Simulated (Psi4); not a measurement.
# SiS (SMILES [Si-]#[S+]) at TPSS/cc-pVTZ

Aim: the vertical ionisation energy of SiS at TPSS/cc-pVTZ, from 2 runs. 

Program for the calculation: Psi4 1.11.

**Experimental background.**

NIST CCCBDB quotes, for the gas: dipole moment 1.73 D.

The runs below are set against these values where they give the same quantity.

## 1. The structure to begin with

SiS has 2 atoms, charge 0, and is taken as a singlet. As SMILES, `[Si-]#[S+]`. The bond length is the measured one.

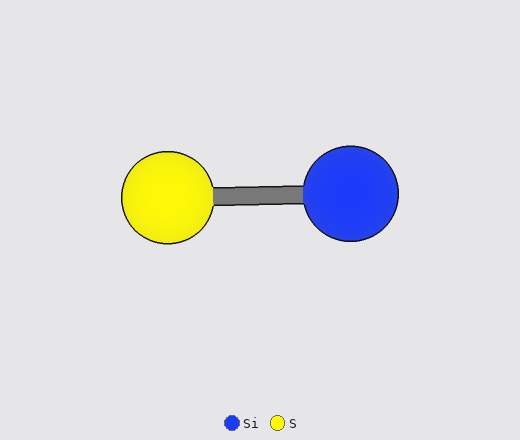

The structure, seen from a chosen angle (silicon blue, sulfur yellow).

## 2. Energy and forces at TPSS/cc-pVTZ

Input file ssi.py:

```python
import psi4

psi4.set_memory(1600000000)
psi4.set_num_threads(1)
psi4.core.set_output_file('output.dat', False)

geom = psi4.geometry("""
0 1
Si
S 1 1.929321
units angstrom
symmetry c1
no_reorient
no_com
""")

options = {'puream': True, 'e_convergence': 1e-09, 'd_convergence': 1e-08, 'scf_type': 'pk', 'dft_radial_points': 99, 'dft_spherical_points': 590}
psi4.set_options(options)

energy_value, wavefunction = psi4.gradient("tpss/cc-pVTZ", molecule=geom, return_wfn=True)
psi4.oeprop(wavefunction, "WIBERG_LOWDIN_INDICES", "MAYER_INDICES", "QUADRUPOLE")
print('gradient / Eh bohr^-1')
print(energy_value.np.round(6))
print(f'energy = {wavefunction.energy():.10f} Eh')
```

Launch:

```sh
$ python ssi.py
```

output.dat (excerpt; [...] marks lines left out):

```text
[...]
  Running in c1 symmetry.
[...]
  Nuclear repulsion =   61.439073741528745
[...]
  Multiplicity = 1
[...]
  Nalpha       = 15
  Nbeta        = 15
[...]
    Number of basis functions: 68
[...]
   @RKS iter   1:  -687.63931029320702   -1.74838e-01   7.32206e-03 ADIIS/DIIS
[...]
   @RKS iter  10:  -687.76373294788118   -3.11502e-11   8.80383e-09 DIIS
[...]
    Orbital Energies [Eh]
    ---------------------
    Doubly Occupied:
       1A    -88.379369     2A    -65.737205     3A     -7.738372
       4A     -5.715850     5A     -5.715850     6A     -5.714598
       7A     -5.153827     8A     -3.530896     9A     -3.530896
      10A     -3.523874    11A     -0.661032    12A     -0.403125
      13A     -0.267484    14A     -0.267484    15A     -0.257850
[...]
  @RKS Final Energy:  -687.76373294788118
   => Energetics <=
    Nuclear Repulsion Energy =             61.4390737415287447
    One-Electron Energy =               -1073.5045467297727555
    Two-Electron Energy =                 370.8741926339010888
    DFT Exchange-Correlation Energy =     -46.5724525935383440
    Empirical Dispersion Energy =           0.0000000000000000
    VV10 Nonlocal Energy =                  0.0000000000000000
    Total Energy =                       -687.7637329478811807
[...]
  -Total Gradient:
     Atom            X                  Y                   Z
    ------   -----------------  -----------------  -----------------
       1        0.000000000000     0.000000000000     0.013220635592
       2        0.000000000000     0.000000000000    -0.013214030086
[...]
 Multipole Moments:
 ------------------------------------------------------------------------------------
     Multipole            Electronic (a.u.)      Nuclear  (a.u.)        Total (a.u.)
 ------------------------------------------------------------------------------------
 L = 1.  Multiply by 2.5417464519 to convert [e a0] to [Debye]
 Dipole X            :          0.0000000            0.0000000            0.0000000
 Dipole Y            :         -0.0000000            0.0000000           -0.0000000
 Dipole Z            :         -0.5959818            0.0013275           -0.5946543
 Magnitude           :                                                    0.5946543
 L = 2.  Multiply by 1.3450342976 to convert [e a0^2] to [Debye ang]
 Quadrupole XX       :        -18.6933595            0.0000000          -18.6933595
 Quadrupole XY       :         -0.0000000            0.0000000           -0.0000000
[...]
```

The script printed:

```text
gradient / Eh bohr^-1
[[ 0.        0.        0.013221]
 [ 0.        0.       -0.013214]]
energy = -687.7637329479 Eh
```

It took 47 s on 1 thread of Intel Xeon Platinum 8259CL at 2.50GHz (Skylake/Cascade Lake), shared host; peak memory 0.95 GiB.

## 3. The doublet cation, same level

Input file ssi.json:

```json
{
 "schema_name": "qcschema_input",
 "schema_version": 1,
 "molecule": {
  "schema_name": "qcschema_molecule",
  "schema_version": 2,
  "symbols": ["Si", "S"],
  "geometry": [0.0, 0.0, 0.0, 0.0, 0.0, 3.6458883],
  "molecular_charge": 1,
  "molecular_multiplicity": 2,
  "fix_symmetry": "c1",
  "fix_com": true,
  "fix_orientation": true
 },
 "driver": "gradient",
 "model": {
  "method": "tpss",
  "basis": "cc-pVTZ"
 },
 "keywords": {
  "reference": "uks",
  "puream": true,
  "e_convergence": 1e-09,
  "d_convergence": 1e-08,
  "scf_type": "pk",
  "dft_radial_points": 99,
  "dft_spherical_points": 590,
  "maxiter": 100
 }
}
```

Launch:

```sh
$ psi4 --qcschema ssi.json -n 1 --memory 1600MB
```

stdout (excerpt; [...] marks lines left out):

```text
[...]
  Running in c1 symmetry.
[...]
  Nuclear repulsion =   61.439073709416711
[...]
  Multiplicity = 2
[...]
  Nalpha       = 15
  Nbeta        = 14
[...]
    Number of basis functions: 68
[...]
   @UKS iter   1:  -687.28493976460072    1.79532e-01   6.24798e-03 ADIIS/DIIS
[...]
   @UKS iter  12:  -687.38584316726860   -1.21645e-11   5.03764e-09 DIIS
[...]
   @S^2 Observed:                7.587166558E-01
[...]
  @UKS Final Energy:  -687.38584316726860
   => Energetics <=
    Nuclear Repulsion Energy =             61.4390737094167108
    One-Electron Energy =               -1064.6157128454783560
    Two-Electron Energy =                 362.0744382266374828
    DFT Exchange-Correlation Energy =     -46.2836422578444058
    Empirical Dispersion Energy =           0.0000000000000000
    VV10 Nonlocal Energy =                  0.0000000000000000
    Total Energy =                       -687.3858431672686038
[...]
 Multipole Moments:
 ------------------------------------------------------------------------------------
     Multipole            Electronic (a.u.)      Nuclear  (a.u.)        Total (a.u.)
 ------------------------------------------------------------------------------------
 L = 1.  Multiply by 2.5417464519 to convert [e a0] to [Debye]
 Dipole X            :         -0.0000000            0.0000000           -0.0000000
 Dipole Y            :          0.0000000            0.0000000            0.0000000
 Dipole Z            :        -57.7491766           58.3342128            0.5850362
 Magnitude           :                                                    0.5850362
[...]
  -Total Gradient:
     Atom            X                  Y                   Z
    ------   -----------------  -----------------  -----------------
       1       -0.000000000000    -0.000000000000     0.000469101663
       2       -0.000000000001    -0.000000000000    -0.000464221384
[...]
```

The result, in JSON:

```text
{
 "driver": "gradient",
 "model": {
  "method": "tpss",
  "basis": "cc-pVTZ"
 },
 "success": true,
 "return_result": [-4.662431168381925e-14, -2.9632454033370377e-13, 0.00046910166295333067, -9.277899819069171e-13, -3.9995316418308085e-13, -0.000464221384052943],
 "properties": {
  "calcinfo_nbasis": 68,
  "calcinfo_nmo": 68,
  "calcinfo_nalpha": 15,
  "calcinfo_nbeta": 14,
  "calcinfo_natom": 2,
  "nuclear_repulsion_energy": 61.43907370941671,
  "return_energy": -687.3858431672686,
  "return_gradient": [-4.662431168381925e-14, -2.9632454033370377e-13, 0.00046910166295333067, -9.277899819069171e-13, -3.9995316418308085e-13, -0.000464221384052943],
  "scf_one_electron_energy": -1064.6157128454784,
  "scf_two_electron_energy": 362.0744382266375,
  "scf_xc_energy": -46.283642257844406,
  "scf_dipole_moment": [-8.63210819604398e-14, 1.7216422390825972e-14, 0.5850362026348819],
  "scf_total_energy": -687.3858431672686,
  "scf_total_gradient": [-4.662431168381925e-14, -2.9632454033370377e-13, 0.00046910166295333067, -9.277899819069171e-13, -3.9995316418308085e-13, -0.000464221384052943],
  "scf_iterations": 12
 }
}
```

Run time: 62 s. Hardware: 1 thread of Intel Xeon Platinum 8259CL at 2.50GHz (Skylake/Cascade Lake), shared host; peak memory 0.96 GiB.

## 4. Results

At TPSS/cc-pVTZ:

| quantity | value |
| --- | --- |
| singlet SiS: total energy | -687.76373 Eh |
| singlet SiS: dipole moment | 1.51 D |
| singlet SiS: HOMO energy | -7.02 eV |
| singlet SiS: LUMO energy | -3.04 eV |
| singlet SiS: HOMO–LUMO gap | 3.98 eV |
| singlet SiS: largest force on an atom | 0.680 eV/Å |
| doublet cation: total energy | -687.38584 Eh |
| doublet cation: HOMO energy (highest over α and β) | -14.21 eV |
| doublet cation: LUMO energy (lowest over α and β) | -13.50 eV |
| doublet cation: ⟨S²⟩ | 0.759 |
| doublet cation: largest force on an atom | 0.024 eV/Å |
| vertical ionisation energy (to the doublet cation) | 10.283 eV |

**Reading.** Removing an electron at fixed nuclei costs 10.28 eV (237 kcal/mol). The largest force (singlet SiS) is 0.68 eV/Å: the shape isn't a stationary point for this species at this level. −ε(HOMO) before ionisation, 7.02 eV, is 3.27 eV below this ionisation energy. At TPSS/cc-pVTZ: Experiment gives 1.73 D for the dipole moment (NIST CCCBDB), so the computed value is 0.22 D (13 %) too low.
